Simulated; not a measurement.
# Charge state +2 of Ga_i (6-fold void) in AlGaN2 (P3m1), part 2 of 2

Aim: the structure, spin and electronic states of Ga_i (6-fold void) in AlGaN2 (P3m1) with charge +2. The model is a cell of 72 host atoms with 1 Ga put in.

Plane-wave PAW DFT, PBEsol; relaxation and single points of a defect supercell at fixed charge in a uniform background.

So far: Set-up; Geometry, PBEsol.

### Step 3. Levels and charges at this geometry

Level of this step: plane-wave PAW DFT, PBEsol; single point of a charged defect supercell on the structure relaxed with PBEsol.

The relaxed structure is kept and the sampling changed to a 2×2×2 shifted mesh. This run also reports how far each state near the gap is spread, and the spin density at the nuclei.

The sampling is now a 2×2×2 shifted mesh.

qp2_M1.point/input.yaml reads:

```yaml
crystal:
  checkpoint: "../qp2_M1.relax.run"
  host: checkpoint
total_charge: 2
basis:
  ecutwfc: 420
  xc_grid: 2
hamiltonian:
  xc: pbesol
kpoints:
  mp_grid: { grid: [2, 2, 2], shift: [0.5, 0.5, 0.5] }
magnetization:
  spin_polarized: true
  initial_magnetization: 1
  spin_locking: { lock_magnetization: hard }
scf:
  occupations: { method: fermi_dirac, width: 0.01 }
  max_iter: 80
output:
  forces: true
  eigenvalues: true
  charged_corrections:
    epsilon: [5.11, 5.11, 5.28]
    static_epsilon: [9.11, 9.11, 10.27]
    defect_position: [0.111111, 0.222222, 0.152244]
  eigenstates: { localisation: true }
  populations: true
  efg: {}
checkpoint:
  read: "../qp2_M1.relax.run"
  write: "../qp2_M1.point.run"
  compress: false
  write_wavefunctions: false
  write_every: 100000
```

Command:

```sh
$ dft run input.yaml --threads 4 --pin off --max-ram 7536MiB --backend cpu --events-out ev --progress --plain --runs-dir out
```

Numbers of over 12 decimals in the logs are rounded to 6 here.

The program printed:

```text
[...]
crystal.checkpoint: the structure is that of <dir>, a `relax` run, at its step 9: its result, under pbesol at a charge of 2 e; 73 atoms read, 0 with a starting moment; crystal.structure_sha256 for this input is
[...]
Crystal: 73 atoms, lattice volume = 786.622 Å³
Basis set: ecut = 420 eV, 15335 PW (Γ), exchange–correlation on 128×128×144 points (8 copies of the dense FFT grid, shifted against one another)
Bands: 313, of which v1, the nominal top of the filled ones, is band 240 counted from 1 (239 counted from 0)
Symmetry: 1 space group operations
[...]
k-points: 4 of 8 (time reversal used)
[...]
Stability of the state it starts from, as read at its close in the collinear treatment: not read negative (Ritz values of 1 − χ₀K, real part plus size of imaginary part, from 1.1 to 1.4, by its mixing steps under no symmetry); [...]
Starting moments: Σ|m| = 1 μB on 73 of 73 sites; this step starts from the density that it was given
[...]
iter 1 solved again at ethr=6.20e-6 eV; its pass at ethr=3.10e-3 eV (dr2=2.97e-2 eV) is discarded
[...]
SCF iter   8: F=-94275.373353 eV  HF=-94275.373353 eV  |F-HF|=2.94e-9  |Δ(HF+E_count)|=   5.59e-9  Δρ=7.10e-7 (↑7.10e-7 ↓6.98e-7)  dr2=1.19e-8  dr2_m=1.70e-10  M=1.000 μB ∫|m|=1.119 μB  ethr=2.09e-11  ⟨swp⟩=6.5  Hψ=7831  notcnv=0
SCF 1 converged in 8 iterations: F = -94275.373353 eV  dr2 = 1.19e-8
[...]
SCF converged after 8 iterations
[...]
Magnetization: 1.0000 μB (240.0000 up, 239.0000 down)
Absolute magnetization: 1.0900 μB (∫|ρ↑−ρ↓|, with the PAW one-centre terms)
[...]
Per-site moments (μB) at R_I (Å): [(0.00222967, 0.772058), (0.00856647, 0.763915), (0.091419, 0.779335), [... 70 left out ...]
Free energy (F): -94275.373353 eV
[...]
Internal energy: -94275.373353 eV  (E = F + TS)
E sigma→0 (E₀):  -94275.373353 eV
Fermi energy:    10.831278 (↑ 11.483088, ↓ 9.801725) eV
[...]
--- Forces (eV/Å), atoms counted from 1 ---
  atom   1  Al     0.02162223    -0.02450189     0.01154693
  atom   2  Ga     0.01431882    -0.01319973     0.03591054
  atom   3  N     -0.08279806     0.03903111    -0.03579383
  [... 6 atoms left out ...]
  atom  10  Ga    -0.00068634     0.02099424     0.02352986
  atom  11  N     -0.02796346    -0.02556226    -0.01201698
  atom  12  N      0.02336937    -0.00452069     0.00945709
  atom  13  Al     0.01033268    -0.01166755    -0.00431389
  [... 22 atoms left out ...]
  atom  36  N     -0.03507507    -0.06473224    -0.00946146
  [... 13 atoms left out ...]
  atom  50  Ga    -0.00718028    -0.00981951     0.01720585
  atom  51  N      0.01029446     0.04095886    -0.00723611
  [... 21 atoms left out ...]
  atom  73  Ga    -0.00330829     0.00012708    -0.00953463
  max |Σ_I F_I| component: 1.07e-4 eV/Å
--- PAW observables at the nuclei: V_zz in 10²¹ V/m², potentials from the cell's mean, atoms counted from 1 ---
  [... 2 lines on atoms farther from the defect left out ...]
  atom   2  Ga V_zz =   +17.617890   η = 0.3081   by run symmetry: allowed
            electrostatic potential = -4133.196116 V   contact ρ = 187035.535068 e/Å³   contact ρ_s (e/Å³): all electrons -0.188238, valence -0.180919
  atom   3  N  V_zz =    +2.310356   η = 0.8020   by run symmetry: allowed
[...]
atom  10  Ga V_zz =   +11.013626   η = 0.6786   by run symmetry: allowed
[...]
atom  11  N  V_zz =    +1.994362   η = 0.8923   by run symmetry: allowed
[...]
atom  12  N  V_zz =    -1.960915   η = 0.7267   by run symmetry: allowed
[...]
atom  13  Al V_zz =    -2.386606   η = 0.9686   by run symmetry: allowed
[...]
atom  36  N  V_zz =    -2.125550   η = 0.8897   by run symmetry: allowed
[...]
atom  50  Ga V_zz =   +11.041650   η = 0.6787   by run symmetry: allowed
[...]
atom  51  N  V_zz =    +1.992839   η = 0.8934   by run symmetry: allowed
[...]
atom  73  Ga V_zz =    -7.986782   η = 0.6848   by run symmetry: allowed
[...]
F Makov-Payne    = n/a  (the rows are of the electrons' constant alone; dft place-levels tells what screens the charge)
[...]
--- Band table (eV; the first three rows and the last of 8) ---
[...]
[... further k-points left out ...]
--- Löwdin populations: 73 sites ---
  site symbol       q [e]    m [muB]
     0     Al      1.8736     0.0054
     1     Ga     12.2763     0.0291
     2      N      5.8730     0.1141
  [... 6 atoms left out ...]
     9     Ga     12.2500     0.0010
    10      N      5.8448     0.0491
    11      N      5.7617     0.0477
    12     Al      1.8773    -0.0016
  [... 22 atoms left out ...]
    35      N      5.7507     0.1264
  [... 13 atoms left out ...]
    49     Ga     12.2498     0.0010
    50      N      5.8448     0.0489
  [... 21 atoms left out ...]
    72     Ga     12.5172     0.3248
  spilling = 0.003891 (of n_electrons = 479.000000)
```

Run time: 3.1 min. Hardware: 4 threads of Arm Neoverse V1, shared host; peak memory 4.9 GiB; 12 min of CPU time.

The column dr2 measures how far the density is from self-consistency, as an energy; F and HF (Harris–Foulkes) agree once it is small.

Under PBEsol at a 2×2×2 shifted mesh the largest force component on this structure is 0.08 eV/Å.

From eigenstates.tsv, first k-point; energies on the run's zero. The participation number counts the atoms that a state is spread over, of 73; bands count from 0.

```csv
spin,band,energy (eV),occupation,participation,largest share on,share
down,233,8.093,1.00,42.2,N8,0.05
down,234,8.152,1.00,29.5,N20,0.08
down,235,8.227,1.00,39.9,N56,0.06
down,236,8.263,1.00,36.8,N32,0.06
down,237,8.358,1.00,39.1,N24,0.06
down,238,8.452,1.00,37.8,N72,0.05
down,239,11.125,0.00,8.7,Ga73,0.27
down,240,12.822,0.00,44.4,Ga2,0.06
down,241,12.920,0.00,38.7,Ga2,0.07
down,242,13.080,0.00,47.6,Ga73,0.06
down,243,13.352,0.00,52.8,Ga2,0.04
up,234,8.137,1.00,28.1,N20,0.08
up,235,8.204,1.00,40.3,N56,0.05
up,236,8.237,1.00,37.1,N32,0.07
up,237,8.344,1.00,38.1,N24,0.06
up,238,8.437,1.00,35.6,N72,0.06
up,239,10.661,1.00,8.6,Ga73,0.27
up,240,12.729,0.00,25.5,Ga2,0.12
up,241,12.841,0.00,43.3,N11,0.06
up,242,13.019,0.00,52.6,Ga73,0.05
up,243,13.322,0.00,53.6,Al37,0.04
up,244,13.515,0.00,56.0,Al5,0.04
```

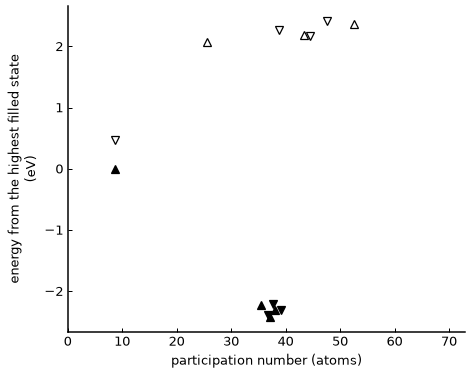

States next to the filling edge at the first k-point: energy against spread. Filled marks are occupied, open marks empty; triangles up and down are the spins.

Under PBEsol at the first k-point of a 2×2×2 shifted mesh, the highest filled state is spin up, spread over 9 of 73 atoms, and the lowest empty one, 0.46 eV above it, is spin down, spread over 9 of 73 atoms.

Valence electrons by atom (Löwdin), nearest atoms first, with the excess over far atoms of the same element, which can also hold differences between inequivalent host sites (the log counts sites from 0):

```csv
atom,distance from the centre (Å),electrons,excess
Ga73,0.32,12.517,0.273
N11,2.01,5.845,-0.004
N51,2.01,5.845,-0.004
N3,2.21,5.873,0.024
Ga10,2.23,12.250,0.005
Ga50,2.24,12.250,0.005
Ga2,2.45,12.276,0.032
N12,2.51,5.762,-0.087
```

The largest moments in the atoms' spheres: N36 0.10, N4 0.10, Ga73 0.09, N3 0.09, N11 0.04, N51 0.04 μB.

Contact couplings A = (2/3) μ0 ge μB gN μN ρs / (2S h), for each element's most abundant magnetic isotope:

```csv
atom,isotope,distance from the centre (Å),contact spin density (e/Å³),A (MHz)
Ga73,69Ga,0.32,23.4,3729.8
Ga10,69Ga,2.23,-0.274,-43.7
Ga50,69Ga,2.24,-0.273,-43.5
N4,14N,2.59,0.670,32.1
N36,14N,2.59,0.669,32.1
Ga2,69Ga,2.45,-0.188,-30.0
N3,14N,2.21,0.451,21.6
Al45,27Al,3.96,0.110,19.0
Al53,27Al,3.96,0.110,18.9
N11,14N,2.01,0.384,18.4
```

From the caveats of place-levels on the PBEsol run of this state at a 2×2×2 shifted mesh, each cut to its opening words:

- charge +2 (1 μB): it parts from the run at its places by a charge that spreads by about 2 Å along one vector (1.4 Å or more is wide), by its potential at epsilon [5.11, 5.11, [...]
- charge +2 (1 μB): its displacements don't fall off away from the defect: farther atoms stand 0.04 Å off the host's places

### Step 4. What came out

* charge: +2
* total moment: 1.00 μB, locked in the input
* energy gained in the first finished relaxation of this state as set up: 6.01 eV, from the start as set up
* largest displacement from the places given at the start: 0.66 Å
* neighbours of Ga73: N 1.89, N 2.06, N 2.06, Ga 2.38, Ga 2.45, Ga 2.46, Al 2.47, Al 2.47 Å
* correction by place-levels, image charge and alignment (PBEsol): 1.46 eV
* highest filled state at the first k-point: spin up, spread over 9 of 73 atoms
* lowest empty state at the first k-point: 0.46 eV above it, spin down, spread over 9 of 73 atoms
* largest contact hyperfine coupling: 3730 MHz (69Ga, Ga73)

What this shows: At charge +2 the cell relaxes by 6.01 eV from its start (a figure that depends in part on that start) in its first finished relaxation; after the last one (PBEsol) atoms stand up to 0.66 Å from the places given at the start; at the first k-point the highest filled state is spread over 9 of 73 atoms and the lowest empty one lies 0.46 eV above it. place-levels (PBEsol) holds charge +2 at 1 μB, and puts (+3/+2) at 1.15 eV and (+2/+1) at 1.39 eV above the valence top, with a gap of 2.82 eV. The energy fell by 6.015 eV from the randomly displaced start; against the sites as typed, Ga2 ends farthest off, by 0.66 Å, once the mean shift is taken out. Against a neutral run at the same places, place-levels reads the difference in charge as wide (1.98 Å where it is widest against the cell, wide from 1.42 Å); the carrier so read can be that of either run. Keep in mind: PBEsol makes the gap too small and tends to spread out bound carriers.

[Logs are printed without paths, hosts, clocks, repeated set-up lines and the standing remarks that a program may print on its own settings, such as how far it seeks lower states.]

[Hosts, paths, dates, database ids (printed as entryN), source tags and the programs' standing remarks are cut or masked in the printed files.]

[A defect's name tells the site on which it was built; relaxed atoms can leave that site.]

[For some hosts the program warned that the k-mesh of the response run may be too coarse for force constants and the static dielectric constant; such warnings are not shown here.]
